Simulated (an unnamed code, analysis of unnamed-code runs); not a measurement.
# V_K (−1) in a 54-atom cell of K2TiF6 (P-3m1)

Aim: the structure, spin and electronic states of V_K in K2TiF6 (P-3m1) with charge −1. The model is a cell of 54 host atoms with 1 K taken out.

Calculated with the unnamed code; plane-wave PAW DFT, r2SCAN; relaxation and single points of a defect supercell at fixed charge in a uniform background.

**1. The structure**

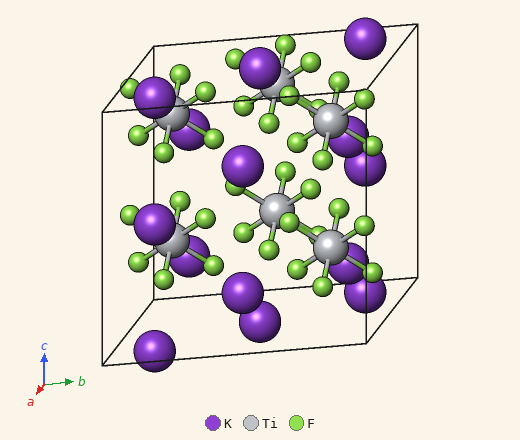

The cell as given, slightly off an axis (potassium purple, titanium light grey, fluorine green). Some periodic images of atoms are drawn too.

The cell holds 53 atoms: 11 K, 6 Ti and 36 F. Its edges and angles: a = 9.876 Å, b = 9.876 Å, c = 9.207 Å, α = 90.0°, β = 90.0°, γ = 120.0°. It derives from K2TiF6 (space group P-3m1). Nearest the centre at fractional (0.667, 0.667, 0.650): F44 at 2.79 Å, F37 at 2.79 Å, F41 at 2.79 Å, F50 at 2.87 Å, F51 at 2.87 Å, F47 at 2.87 Å, F46 at 2.87 Å, F49 at 2.87 Å. The cell carries charge −1.

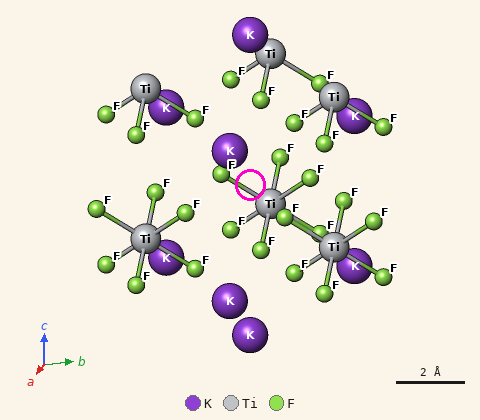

The atoms within 5 Å of the centre. A ring marks the centre wherever it is empty.

Screening for the image-charge correction: ε∞ = (2.35, 2.35, 2.30), ε0 = (9.48, 9.48, 10.72), from a response run on this crystal (DFPT, PBEsol) at that run's own cell.

The cell's shortest repeat is 9.2 Å.

**2. Relaxing the atoms, r2SCAN**

Random displacements of about 0.05 Å break the site symmetry at the start, so that the relaxation can reach a distorted minimum if there is one. Forces are taken at the zone centre alone. The cell holds 1 electron more than the neutral one, with a uniform background that keeps it neutral on the whole.

The input, qm1.relax_smeared/input.yaml:

```yaml
crystal:
  lattice:
    - [8.55307385, 4.93811949, 0.0]
    - [-8.55307385, 4.93811949, 0.0]
    - [0.0, 0.0, 9.20712616]
  atoms:
    - { symbol: K, position: [0.0, 0.66666667, 0.35015226] }
    - { symbol: K, position: [0.33333333, 0.33333333, 0.35015226] }
    - { symbol: K, position: [0.66666667, 0.0, 0.35015226] }
    - { symbol: K, position: [0.0, 0.33333333, 0.14984774] }
    - { symbol: K, position: [0.33333333, 0.0, 0.14984774] }
    - { symbol: K, position: [0.66666667, 0.66666667, 0.14984774] }
    - { symbol: Ti, position: [0.0, 0.0, 0.0] }
    - { symbol: Ti, position: [0.33333333, 0.66666667, 0.0] }
    - { symbol: Ti, position: [0.66666667, 0.33333333, 0.0] }
    - { symbol: F, position: [0.15764019, 0.0, 0.38670694] }
    - { symbol: F, position: [0.49097353, 0.66666667, 0.38670694] }
    - { symbol: F, position: [0.82430686, 0.33333333, 0.38670694] }
    - { symbol: F, position: [0.0, 0.15764019, 0.38670694] }
    - { symbol: F, position: [0.33333333, 0.82430686, 0.38670694] }
    - { symbol: F, position: [0.66666667, 0.49097353, 0.38670694] }
    - { symbol: F, position: [0.17569314, 0.50902647, 0.38670694] }
    - { symbol: F, position: [0.50902647, 0.17569314, 0.38670694] }
    - { symbol: F, position: [0.84235981, 0.84235981, 0.38670694] }
    - { symbol: F, position: [0.15764019, 0.15764019, 0.11329306] }
    - { symbol: F, position: [0.49097353, 0.82430686, 0.11329306] }
    - { symbol: F, position: [0.82430686, 0.49097353, 0.11329306] }
    - { symbol: F, position: [0.17569314, 0.66666667, 0.11329306] }
    - { symbol: F, position: [0.50902647, 0.33333333, 0.11329306] }
    - { symbol: F, position: [0.84235981, 0.0, 0.11329306] }
    - { symbol: F, position: [0.0, 0.84235981, 0.11329306] }
    - { symbol: F, position: [0.33333333, 0.50902647, 0.11329306] }
    - { symbol: F, position: [0.66666667, 0.17569314, 0.11329306] }
    - { symbol: K, position: [0.0, 0.66666667, 0.85015226] }
    - { symbol: K, position: [0.33333333, 0.33333333, 0.85015226] }
    - { symbol: K, position: [0.66666667, 0.0, 0.85015226] }
    - { symbol: K, position: [0.0, 0.33333333, 0.64984774] }
    - { symbol: K, position: [0.33333333, 0.0, 0.64984774] }
    - { symbol: Ti, position: [0.0, 0.0, 0.5] }
    - { symbol: Ti, position: [0.33333333, 0.66666667, 0.5] }
    - { symbol: Ti, position: [0.66666667, 0.33333333, 0.5] }
    - { symbol: F, position: [0.15764019, 0.0, 0.88670694] }
    - { symbol: F, position: [0.49097353, 0.66666667, 0.88670694] }
    - { symbol: F, position: [0.82430686, 0.33333333, 0.88670694] }
    - { symbol: F, position: [0.0, 0.15764019, 0.88670694] }
    - { symbol: F, position: [0.33333333, 0.82430686, 0.88670694] }
    - { symbol: F, position: [0.66666667, 0.49097353, 0.88670694] }
    - { symbol: F, position: [0.17569314, 0.50902647, 0.88670694] }
    - { symbol: F, position: [0.50902647, 0.17569314, 0.88670694] }
    - { symbol: F, position: [0.84235981, 0.84235981, 0.88670694] }
    - { symbol: F, position: [0.15764019, 0.15764019, 0.61329306] }
    - { symbol: F, position: [0.49097353, 0.82430686, 0.61329306] }
    - { symbol: F, position: [0.82430686, 0.49097353, 0.61329306] }
    - { symbol: F, position: [0.17569314, 0.66666667, 0.61329306] }
    - { symbol: F, position: [0.50902647, 0.33333333, 0.61329306] }
    - { symbol: F, position: [0.84235981, 0.0, 0.61329306] }
    - { symbol: F, position: [0.0, 0.84235981, 0.61329306] }
    - { symbol: F, position: [0.33333333, 0.50902647, 0.61329306] }
    - { symbol: F, position: [0.66666667, 0.17569314, 0.61329306] }
  host:
    repeats: [1, 1, 2]
    atoms:
      - { symbol: K, position: [0.0, 0.66666667, 0.70030452] }
      - { symbol: K, position: [0.33333333, 0.33333333, 0.70030452] }
      # ... 25 more atoms of the perfect host
total_charge: -1
basis:
  ecutwfc: 500
  xc_grid: 2
hamiltonian:
  xc: r2scan
  pseudopotentials: { kind: paw, paw: { folder: soft_1 } }
kpoints:
  mp_grid: { grid: [1, 1, 1] }
scf:
  occupations: { method: fermi_dirac, width: 0.01 }
  max_iter: 80
output:
  forces: true
  charged_corrections:
    epsilon: [2.35, 2.35, 2.3]
    static_epsilon: [9.48, 9.48, 10.72]
    defect_position: [0.666667, 0.666667, 0.649848]
relax:
  f_tol: 0.01
  max_steps: 80
  random_displacement: { amplitude: 0.05, seed: 8944 }
checkpoint:
  write: "../qm1.relax_smeared.run"
  compress: false
  write_wavefunctions: true
  write_every: 100000
```

The run is started by

```
$ dft run input.yaml --threads 4 --pin off --max-ram 7536MiB --backend cpu --events-out ev --progress --plain --runs-dir out
```

Numbers of over 12 decimals in the logs are rounded to 6 here.

Output:

```text
[... repeated set-up lines and file paths are left out, and long positions are rounded to six places ...]
Engine: dft, aarch64-unknown-linux-gnu
Pseudopotentials: kind: paw
Pseudopotential: K, paw, valence charge 9, recommended cutoff 500 eV (meta_gga), soft_1/K.paw
Pseudopotential: Ti, paw, valence charge 12, recommended cutoff 500 eV (meta_gga), soft_1/Ti.paw
Pseudopotential: F, paw, valence charge 7, recommended cutoff 500 eV (meta_gga), soft_1/F.paw
Functional definition: r2SCAN
  parameter k0 = 0.174
  parameter k1 = 0.065
  parameter a1 = 4.9479
  exchange = r2scan_x(k0 = k0, k1 = k1, a1 = a1)
  correlation = r2scan_c
Crystal: 53 atoms, lattice volume = 777.746 Å³
Basis set: ecut = 500 eV, 19761 PW (Γ), exchange–correlation on 150×150×144 points (8 copies of the dense FFT grid, shifted against one another)
Bands: 265, of which v1, the nominal top of the filled ones, is band 212 counted from 1 (211 counted from 0)
Symmetry: 1 space group operations
k-points: 1
Non-local potential: K, projectors of the file, l = 0: 3, l = 1: 2, l = 2: 2
Non-local potential: Ti, projectors of the file, l = 0: 3, l = 1: 2, l = 2: 3, l = 3: 1
Non-local potential: F, projectors of the file, l = 0: 2, l = 1: 2, l = 2: 1
PAW form: soft (Blöchl's): semilocal exchange-correlation on the pseudo side does not see the compensation charge
PAW frozen core: K, regenerated for the run's functional (the file was generated under x = pbe(κ = 0.804, μ = 0.219515), c = pbe(β = 0.066725))
PAW frozen core: Ti, regenerated for the run's functional (the file was generated under x = pbe(κ = 0.804, μ = 0.219515), c = pbe(β = 0.066725))
PAW frozen core: F, regenerated for the run's functional (the file was generated under x = pbe(κ = 0.804, μ = 0.219515), c = pbe(β = 0.066725))
PAW one-centre angular grid: K, 302 points (default); XC on 160 Gauss nodes
PAW one-centre angular grid: Ti, 590 points (default); XC on 160 Gauss nodes
PAW one-centre angular grid: F, 302 points (default); XC on 160 Gauss nodes
Initial density: superposition of atomic densities (chi_scale 0.1, normalization cell, long waves kept (reshape's long-wave potential 0.44 eV rms))
Initial wavefunctions: pseudopotential atomic-orbital guess
Functional: x = r2scan, c = r2scan; τ floored in thin density (d = 2e-4 eV/Å³)
SCF iter   1: F=—  HF=-61248.465070 eV  |F-HF|=—  |Δ(HF+E_count)|=         —  Δρ=1.15e-1  dr2=1.06e2  dr2_τ=2.16e0  ethr=3.10e-3  ⟨swp⟩=6.0  Hψ=997  notcnv=0  defer=22
preconditioner: auto → Resta (q_TF=auto, 2.466 Å⁻¹)  ε∞=4.1  [insulator: Δε(μ)=2.399 eV  Ē_g=14.302 eV  σ=0.010 eV  W_gap=1.00  n_scr=198 (ndim 8)  ℏωp=25.1 eV  f_vac=0.027  D(μ)=0.00/eV (n_scr^D=0)  ε∞_Penn≈4.1]
SCF iter   2: F=—  HF=-61229.868323 eV  |F-HF|=—  |Δ(HF+E_count)|=    1.86e1  Δρ=5.81e-2  dr2=3.11e1  dr2_τ=2.85e0  ethr=3.10e-3  ⟨swp⟩=4.0  Hψ=561  notcnv=0  defer=38
SCF iter   3: F=—  HF=-61224.084011 eV  |F-HF|=—  |Δ(HF+E_count)|=    5.78e0  Δρ=2.12e-2  dr2=7.25e0  dr2_τ=1.33e-1  ethr=3.10e-3  ⟨swp⟩=3.0  Hψ=476  notcnv=0  defer=44
SCF iter   4: F=—  HF=-61222.038522 eV  |F-HF|=—  |Δ(HF+E_count)|=    2.05e0  Δρ=1.34e-2  dr2=1.83e0  dr2_τ=9.35e-2  ethr=1.71e-3  ⟨swp⟩=3.0  Hψ=445  notcnv=0  defer=44
SCF iter   5: F=—  HF=-61221.788402 eV  |F-HF|=—  |Δ(HF+E_count)|=   2.50e-1  Δρ=6.23e-3  dr2=3.30e-1  dr2_τ=2.28e-2  ethr=4.31e-4  ⟨swp⟩=7.0  Hψ=789  notcnv=0  defer=35
SCF iter   6: F=—  HF=-61221.731897 eV  |F-HF|=—  |Δ(HF+E_count)|=   5.65e-2  Δρ=2.95e-3  dr2=8.34e-2  dr2_τ=4.35e-3  ethr=7.79e-5  ⟨swp⟩=3.0  Hψ=469  notcnv=0  defer=35
SCF iter   7: F=—  HF=-61221.722967 eV  |F-HF|=—  |Δ(HF+E_count)|=   8.93e-3  Δρ=1.46e-3  dr2=1.65e-2  dr2_τ=1.05e-3  ethr=1.97e-5  ⟨swp⟩=3.0  Hψ=468  notcnv=0  defer=35
SCF iter   8: F=—  HF=-61221.722591 eV  |F-HF|=—  |Δ(HF+E_count)|=   3.77e-4  Δρ=4.10e-4  dr2=1.71e-3  dr2_τ=9.47e-5  ethr=3.90e-6  ⟨swp⟩=3.0  Hψ=464  notcnv=0  defer=35
SCF iter   9: F=—  HF=-61221.725160 eV  |F-HF|=—  |Δ(HF+E_count)|=   2.57e-3  Δρ=3.27e-4  dr2=6.86e-4  dr2_τ=4.10e-5  ethr=4.04e-7  ⟨swp⟩=2.0  Hψ=495  notcnv=0  defer=35
SCF iter  10: F=—  HF=-61221.725377 eV  |F-HF|=—  |Δ(HF+E_count)|=   2.17e-4  Δρ=1.45e-4  dr2=2.11e-4  dr2_τ=1.06e-5  ethr=1.62e-7  ⟨swp⟩=2.0  Hψ=419  notcnv=0  defer=35
SCF iter  11: F=—  HF=-61221.725478 eV  |F-HF|=—  |Δ(HF+E_count)|=   1.00e-4  Δρ=2.91e-5  dr2=9.57e-6  dr2_τ=4.92e-7  ethr=4.99e-8  ⟨swp⟩=2.0  Hψ=381  notcnv=0  defer=35
SCF iter  12: F=—  HF=-61221.725505 eV  |F-HF|=—  |Δ(HF+E_count)|=   2.69e-5  Δρ=2.64e-5  dr2=4.80e-6  dr2_τ=2.98e-7  ethr=5.90e-10  ⟨swp⟩=4.0  Hψ=801  notcnv=0
SCF iter  13: F=-61221.725505 eV  HF=-61221.725504 eV  |F-HF|=1.84e-7  |Δ(HF+E_count)|=   1.70e-7  Δρ=5.87e-6  dr2=2.93e-7  dr2_τ=2.23e-8  ethr=5.90e-10  ⟨swp⟩=4.0  Hψ=791  notcnv=0
SCF 1 converged in 13 iterations: F = -61221.725505 eV  dr2 = 2.93e-7
  greatest PAW one-centre occupation: 1.000 electrons in one spin orbital (limit 2), on the Ti atom at site 7 (counted from 0), in its partial waves of l = 1
relax step   1: F+E_penalty+E_count = -61221.72550464 eV  Δ(F+E_penalty+E_count) = +0.000e0 eV  max|allowed force component| = 2.027e0 eV/Å  Δτ_max = 0.0000 Å  (13 SCF iters, dr2 threshold 2.50e-6 eV, accepted)
[... the SCF cycles and remarks between the steps are left out from here to the last step ...]
relax step   2: F+E_penalty+E_count = -61222.38592314 eV  Δ(F+E_penalty+E_count) = -6.604e-1 eV  max|allowed force component| = 8.259e-1 eV/Å  Δτ_max = 0.1993 Å  (7 SCF iters, dr2 threshold 1.00e-4 eV, accepted)
relax step   3: F+E_penalty+E_count = -61222.51732827 eV  Δ(F+E_penalty+E_count) = -1.314e-1 eV  max|allowed force component| = 7.527e-2 eV/Å  Δτ_max = 0.0793 Å  (7 SCF iters, dr2 threshold 4.26e-5 eV, accepted)
relax step   4: F+E_penalty+E_count = -61222.52070562 eV  Δ(F+E_penalty+E_count) = -3.377e-3 eV  max|allowed force component| = 3.856e-3 eV/Å  Δτ_max = 0.0149 Å  (7 SCF iters, dr2 threshold 3.54e-7 eV, accepted)
iter 1 solved again at ethr=7.65e-11 eV; its pass at ethr=3.10e-3 eV (dr2=3.24e-7 eV) is discarded
SCF iter   1: F=—  HF=-61222.520705 eV  |F-HF|=—  |Δ(HF+E_count)|=         —  Δρ=6.77e-6  dr2=3.25e-7  dr2_τ=2.66e-8  ethr=7.65e-11  ⟨swp⟩=1.0  Hψ=736  notcnv=0  defer=35
SCF iter   2: F=—  HF=-61222.520705 eV  |F-HF|=—  |Δ(HF+E_count)|=   1.51e-7  Δρ=3.36e-6  dr2=1.18e-7  dr2_τ=7.80e-9  ethr=7.65e-11  ⟨swp⟩=2.0  Hψ=338  notcnv=0  defer=35
SCF iter   3: F=-61222.520706 eV  HF=-61222.520706 eV  |F-HF|=9.18e-8  |Δ(HF+E_count)|=   1.25e-7  Δρ=1.91e-6  dr2=5.08e-8  dr2_τ=2.01e-9  ethr=2.36e-11  ⟨swp⟩=3.0  Hψ=680  notcnv=0
SCF 5 converged in 3 iterations: F = -61222.520706 eV  dr2 = 5.08e-8
relax step   5: F+E_penalty+E_count = -61222.52070571 eV  Δ(F+E_penalty+E_count) = -9.029e-8 eV  max|allowed force component| = 3.858e-3 eV/Å  Δτ_max = 0.0000 Å  (3 SCF iters, accepted)
NSCF: frozen V_eff on 1 k-points
the band table was solved once a step of the walk had ended and its energy, with any forces and stress, was formed, with the checks that follow a solve (1039 applications of the Hamiltonian). They found nothing against the state; [...]
iter 1 solved again at ethr=1.20e-11 eV; its pass at ethr=3.10e-3 eV (dr2=5.08e-8 eV) is discarded
SCF iter   1: F=—  HF=-61222.520706 eV  |F-HF|=—  |Δ(HF+E_count)|=         —  Δρ=1.91e-6  dr2=5.08e-8  dr2_τ=2.01e-9  ethr=1.20e-11  ⟨swp⟩=1.0  Hψ=736  notcnv=0
SCF iter   2: F=-61222.520706 eV  HF=-61222.520706 eV  |F-HF|=5.61e-8  |Δ(HF+E_count)|=   4.27e-8  Δρ=1.18e-6  dr2=2.55e-8  dr2_τ=7.26e-10  ethr=1.20e-11  ⟨swp⟩=3.0  Hψ=575  notcnv=0
SCF 6 converged in 2 iterations: F = -61222.520706 eV  dr2 = 2.55e-8
NSCF: frozen V_eff on 1 k-points
the band table was solved once a step of the walk had ended and its energy, with any forces and stress, was formed, with the checks that follow a solve (820 applications of the Hamiltonian). They found nothing against the state; [...]
SCF converged after 2 iterations
Free energy (F): -61222.520706 eV
Harris-Foulkes:  -61222.520706 eV  (|F-HF|=5.61e-8)
Internal energy: -61222.520706 eV  (E = F + TS)
E sigma→0 (E₀):  -61222.520706 eV
Fermi energy:    3.532096 eV
--- Per-component energies (eV) ---
  E_band       = -4478.210175
  E_kinetic    = 11649.000418
  E_local      = -37704.706013  (includes V_loc(G=0)·N_el)
  E_nonlocal   = 3584.990508
  E_hartree    = 14336.015971
  E_xc         = -4924.656158
  E_vxc        = -7098.178568  (∫ρ·V_xc dr)
  E_paw        = -22418.819523  (= ΣΔE_a)
  E_vpaw       = -4070.373693  (= ΣTr[D̂ρ^β])
  E_aug_tail   = 0.009985  (compensation charges beyond the density's cutoff)
  E_vtau       = 489.009961  (kinetic-family band-sum trace: ∫τ·v_τ [+ j·A + Jᵃ·Aᵃ] dr)
  E_ewald      = -25739.547018
  E_core_change = -4.808877  (= ΣΔE_core)
  E_smearing   = -0.000000  (= −TS)
  E_closure    = 0.000000  (closes the sum)
  E_deformation_potential = -12.811707  (in the stress; not in F)
  Σ components = -61222.520706   (vs F -61222.520706, Δ=0.00e0)
--- Forces (eV/Å), atoms counted from 1 ---
  atom   1  K     -0.00092294    -0.00024339     0.00144916
  atom   2  K     -0.00024273     0.00001977     0.00185973
  [... 15 atoms left out ...]
  atom  18  F     -0.00011716    -0.00112350    -0.00119270
  [... 18 atoms left out ...]
  atom  37  F     -0.00073843    -0.00023607    -0.00252721
  [... 3 atoms left out ...]
  atom  41  F      0.00047207    -0.00032604    -0.00182748
  [... 2 atoms left out ...]
  atom  44  F     -0.00033740     0.00050072    -0.00254315
  [... 1 atom left out ...]
  atom  46  F      0.00151643    -0.00001568    -0.00019344
  atom  47  F     -0.00134317     0.00008966    -0.00090426
  [... 1 atom left out ...]
  atom  49  F     -0.00097894     0.00120071    -0.00118942
  atom  50  F     -0.00028622    -0.00199891    -0.00058601
  atom  51  F     -0.00084080    -0.00154975    -0.00063474
  atom  52  F      0.00062656     0.00130952    -0.00030362
  [... 1 atom left out ...]
  max |Σ_I F_I| component: 7.80e-4 eV/Å
--- Charged-cell corrections in eV (Makov–Payne, q = -1.000 e, ε = [9.480, 9.480, 10.720]) ---
  F (periodic)     = -61222.520706  (uncorrected; the corrections below are reported, never added to it)
  E_corr1          = +0.226522  (monopole, q²α_M/2ε̄L, of the cell on which ε is isotropic)
  F Makov-Payne    = -61222.294184  (F + E_corr1; no measured alignment; for a localised charge, not one spread in a band: unchecked)
  no potential alignment in this run, which stands beside a crystal: run the host's input off dft write-host-input, and read the two finished runs by dft place-levels (neither reads a slab, a wire or a sheet, whose cell leaves a vacuum)
--- Band table (eV) ---
  k-point 0: bands = ["-56.5397", "-56.5394", "-56.5392", "-56.4754", [... 257 left out ...] "13.1946", "13.1948", "13.2376", "13.3896"]
--- Relaxed structure (5 steps of the walk, 5 accepted, 0 SCFs on fresh bases) ---
  F+E_penalty+E_count = -61222.52070571 eV   max|allowed force component| = 3.858e-3 eV/Å
  atoms:
    - { symbol: K, position: [-0.002551, 0.666703, 0.355070] }
    - { symbol: K, position: [0.336100, 0.336029, 0.355037] }
    [... 15 atoms left out ...]
    - { symbol: F, position: [0.849114, 0.849076, 0.380740] }
    [... 18 atoms left out ...]
    - { symbol: F, position: [0.486363, 0.666678, 0.892197] }
    [... 3 atoms left out ...]
    - { symbol: F, position: [0.666760, 0.486267, 0.892121] }
    [... 2 atoms left out ...]
    - { symbol: F, position: [0.847200, 0.847084, 0.892162] }
    [... 1 atom left out ...]
    - { symbol: F, position: [0.485104, 0.828825, 0.610175] }
    - { symbol: F, position: [0.828866, 0.485027, 0.610363] }
    [... 1 atom left out ...]
    - { symbol: F, position: [0.504743, 0.322920, 0.610455] }
    - { symbol: F, position: [0.848597, 0.010542, 0.610332] }
    - { symbol: F, position: [0.010630, 0.848465, 0.610266] }
    - { symbol: F, position: [0.323028, 0.504672, 0.610180] }
    [... 1 atom left out ...]
```

Run time: 58 s. Hardware: 4 threads of Arm Neoverse V1, shared host; peak memory 1.3 GiB; 3.7 min of CPU time.

The steps of the relaxation:

```
step  energy less that of the first step (eV)  largest force component (eV/Å)
   1                                   0.0000                          2.0273
   2                                  -0.6604                          0.8259
   3                                  -0.7918                          0.0753
   4                                  -0.7952                          0.0039
   5                                  -0.7952                          0.0039
```

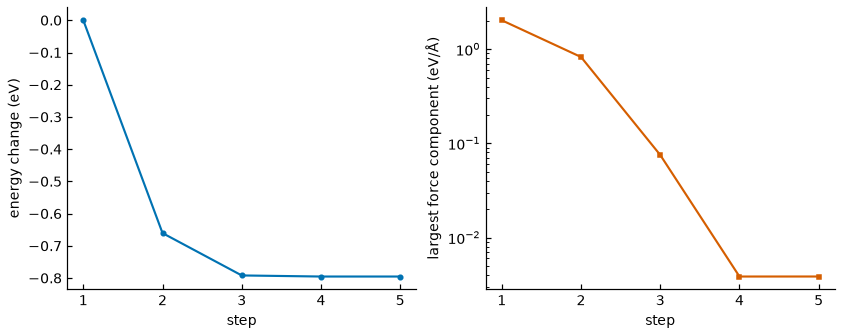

Energy and largest force along the relaxation.

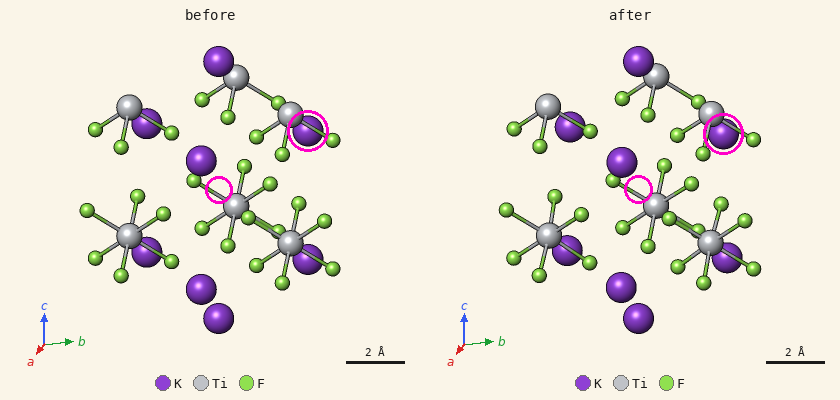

Before and after: the atoms that start within 5 Å of the centre. K30, which moves most, is ringed if it is among them. A ring with no atom in it marks the empty centre.

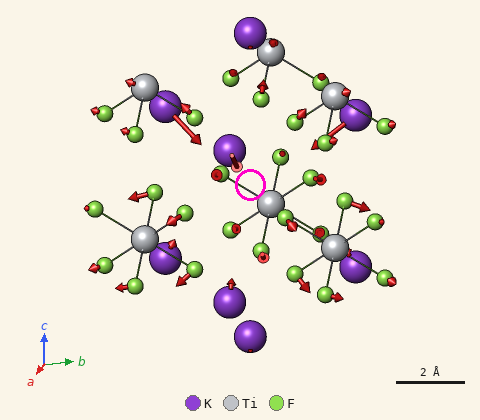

Displacements in the relaxation from the typed sites near the centre, exaggerated; the longest in the cell stands for 0.19 Å. A ring marks the centre wherever it is empty.

The atoms that moved most (Å, from the sites as typed, ahead of the random displacement):

```
atom      dx      dy      dz  length
 K30   0.140  -0.081  -0.108   0.194
 K29   0.000   0.160  -0.108   0.193
 K28  -0.139  -0.080  -0.108   0.193
 F51   0.038   0.082  -0.027   0.094
 F50  -0.037   0.082  -0.026   0.094
 F46  -0.089  -0.007  -0.028   0.094
 F52  -0.051  -0.073  -0.028   0.094
 F47   0.089  -0.008  -0.026   0.093
```

The largest force component ends at 0.0039 eV/Å, within the tolerance of 0.01 eV/Å. The energy fell by 0.80 eV, counted from the randomly displaced start.

The atoms nearest to the centre after the run:

```csv
atom,distance (Å)
F37,2.855
F41,2.855
F44,2.856
F52,2.963
F49,2.964
F46,2.964
F47,2.965
F50,2.965
F51,2.966
```

(Part 1 of 2 ends here.)

[Logs are printed without paths, hosts, clocks, repeated set-up lines and the standing remarks that a program may print on its own settings, such as how far it seeks lower states.]

[Hosts, paths, dates, database ids (printed as entryN), source tags and the programs' standing remarks are cut or masked in the printed files.]

[A defect's name tells the site on which it was built; relaxed atoms can leave that site.]

[For some hosts the program warned that the k-mesh of the response run may be too coarse for force constants and the static dielectric constant; such warnings are not shown here.]
